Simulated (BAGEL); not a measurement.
# HCN (hydrogen cyanide) at HF/cc-pVTZ (density fitting with qzvpp-jkfit)

What is the electronic atomisation energy of HCN (hydrogen cyanide) at HF/cc-pVTZ (density fitting with qzvpp-jkfit)? 

Program for the calculation: BAGEL 1.2.2.

15 further runs of the same task are left out: 15 set aside as unsound or not needed.

**The experiment to reproduce.**

From NIST CCCBDB, for the gas: dipole moment 2.98 D.

The runs below are set against these values where they give the same quantity.

**1. Starting point**

HCN: 3 atoms, total charge 0, spin state singlet. As SMILES, `C#N`. The coordinates come from a PBE0-D4/def2-TZVP relaxation.

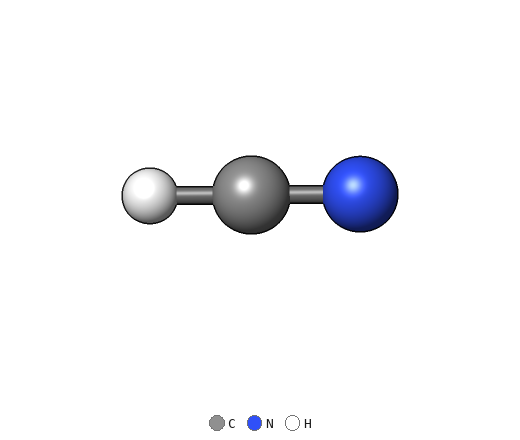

Viewed from a chosen angle; carbon grey, nitrogen blue, hydrogen white.

**2. The energy at HF/cc-pVTZ (density fitting with qzvpp-jkfit)**

File job.json:

```json
{ "bagel": [

{
  "title": "molecule",
  "basis": "cc-pvtz.json",
  "df_basis": "qzvpp-jkfit",
  "angstrom": true,
  "geometry": [
    { "atom": "C", "xyz": [      -0.005600,      -0.024400,      -0.005600 ] },
    { "atom": "N", "xyz": [       0.252000,       1.061000,       0.255200 ] },
    { "atom": "H", "xyz": [      -0.246400,      -1.036600,      -0.249500 ] }
  ]
},

{
  "title": "hf"
},

{
  "title": "print",
  "file": "orbitals.molden",
  "orbitals": true
}

]}
```

The basis set cc-pVTZ is read from a file made from the Basis Set Exchange's data (not shown).

The run is started by

```bash
BAGEL_NUM_THREADS=1 BAGEL job.json > job.out
```

Log:

```text
* using 1 threads per process

  ===============================================================
  ===============================================================

  *** Geometry ***

  { "atom" : "C", "xyz" : [     -0.010582,     -0.046109,     -0.010582 ] },
  { "atom" : "N", "xyz" : [      0.476211,      2.004999,      0.482258 ] },
  { "atom" : "H", "xyz" : [     -0.465629,     -1.958890,     -0.471487 ] },

  Number of auxiliary basis functions:      170

  Since a DF basis is specified, we compute 2- and 3-index integrals:
    o Being stored without compression. Storage requirement is 0.007 GB

  Number of basis functions:       74
  Number of electrons      :       14

    * METHOD: MOLECULE                             0.03

  *** RHF ***

  === Nuclear Repulsion ===
    24.0441685740

      * DIIS with orbital gradients will be used.

  === RHF iteration (cc-pvtz.json) ===
      0        -92.82017172          0.02276136           0.01
      1        -92.86025993          0.01885825           0.01
      2        -92.90757022          0.00236956           0.01
      3        -92.90882262          0.00071052           0.01
      4        -92.90891847          0.00012414           0.01
      5        -92.90892551          0.00002888           0.01
      6        -92.90892579          0.00000392           0.01
      7        -92.90892580          0.00000199           0.01
      8        -92.90892580          0.00000017           0.01
      9        -92.90892580          0.00000002           0.01
     10        -92.90892580          0.00000001           0.01
    * SCF iteration converged.

    * Permanent dipole moment:
           (    0.288226,     1.213221,     0.291862) a.u.

    * METHOD: HF                                   0.11

    * METHOD: PRINT                                0.01

  ===============================================================
```

Wall time 0.32 s (1 thread of Arm Neoverse V2, shared host).

**3. The C atom, same level**

File input.json:

```json
{ "bagel" : [

{
  "title" : "molecule",
  "basis" : "cc-pvtz.json",
  "df_basis" : "qzvpp-jkfit",
  "angstrom" : true,
  "geometry" : [
    { "atom" : "C", "xyz" : [       0.000000,       0.000000,       0.000000 ] }
  ]
},

{
  "title" : "uhf",
  "charge" : 0,
  "nopen" : 2
},

{
  "title" : "print",
  "file" : "orbitals.molden",
  "orbitals" : true
}

]}
```

The basis set cc-pVTZ is read from a file made from the Basis Set Exchange's data (not shown).

Run the same way, it converges to -37.69157 Eh (log not shown).

**4. The H atom at the same level**

File calc.json:

```json
{ "bagel" : [

{
  "title" : "molecule",
  "basis" : "cc-pvtz.json",
  "df_basis" : "qzvpp-jkfit",
  "angstrom" : true,
  "geometry" : [
    { "atom" : "H", "xyz" : [    0.000000,    0.000000,    0.000000 ] }
  ]
},
{ "title" : "uhf", "nopen" : 1 },
{ "title" : "print", "file" : "orbitals.molden", "orbitals" : true }

]}
```

The basis set cc-pVTZ is read from a file made from the Basis Set Exchange's data (not shown).

The run is started by

```bash
BAGEL_NUM_THREADS=1 BAGEL calc.json > calc.out
```

Log:

```text
* using 1 threads per process

  ===============================================================
  ===============================================================

  *** Geometry ***

  { "atom" : "H", "xyz" : [      0.000000,      0.000000,      0.000000 ] },

  Number of auxiliary basis functions:       18

  Since a DF basis is specified, we compute 2- and 3-index integrals:
    o Being stored without compression. Storage requirement is 0.000 GB

  Number of basis functions:       14
  Number of electrons      :        1

    * METHOD: MOLECULE                             0.01

  *** Open-shell HF ***

  === Nuclear Repulsion ===
     0.0000000000

      * DIIS with orbital gradients will be used.

  === UHF iteration (cc-pvtz.json) ===
      0         -0.48453421          0.01397600           0.00
      1         -0.49751359          0.00547385           0.00
      2         -0.49946456          0.00212131           0.00
      3         -0.49980978          0.00001121           0.00
      4         -0.49980981          0.00000145           0.00
      5         -0.49980981          0.00000000           0.00
    * SCF iteration converged.

    * S^2 (UHF) is 0.7500

    * Permanent dipole moment:
           (   -0.000000,     0.000000,    -0.000000) a.u.

    * METHOD: UHF                                  0.01

    * METHOD: PRINT                                0.00

  ===============================================================
```

Wall time 0.18 s (1 thread of Arm Neoverse V2, shared host).

**5. The N atom**

File input.json:

```json
{ "bagel" : [

{
  "title" : "molecule",
  "basis" : "cc-pvtz.json",
  "df_basis" : "qzvpp-jkfit",
  "angstrom" : true,
  "geometry" : [
    { "atom" : "N", "xyz" : [    0.000000,    0.000000,    0.000000 ] }
  ]
},
{
  "title" : "uhf",
  "nopen" : 3
},
{
  "title" : "print",
  "file" : "orbitals.molden",
  "orbitals" : true
}

]}
```

The basis set cc-pVTZ is read from a file made from the Basis Set Exchange's data (not shown).

Run the same way, it converges to -54.40068 Eh (log not shown).

**6. Results**

Level: HF/cc-pVTZ (density fitting with qzvpp-jkfit).

| quantity | value |
| --- | --- |
| molecule: total energy | -92.90893 Eh |
| molecule: dipole moment | 3.26 D |
| molecule: HOMO energy | -13.55 eV |
| molecule: LUMO energy | 3.86 eV |
| molecule: HOMO–LUMO gap | 17.41 eV |
| C atom: total energy | -37.69157 Eh |
| C atom: dipole moment | 0.00 D |
| C atom: ⟨S²⟩ | 2.009 |
| H atom: total energy | -0.49981 Eh |
| H atom: dipole moment | 0.00 D |
| H atom: ⟨S²⟩ | 0.750 |
| N atom: total energy | -54.40068 Eh |
| N atom: dipole moment | 0.00 D |
| N atom: ⟨S²⟩ | 3.756 |
| electronic atomisation energy | 8.622 eV |

Taking the molecule apart into free atoms costs 8.62 eV (199 kcal/mol), before zero-point energy and without spin-orbit coupling. Hartree–Fock lacks the correlation of the bonding pairs, which as a rule makes this value much too low; in minimal bases other errors can mask that. At HF/cc-pVTZ: The measured dipole moment is 2.98 D (NIST CCCBDB); the computed value is 0.28 D (9 %) too high.
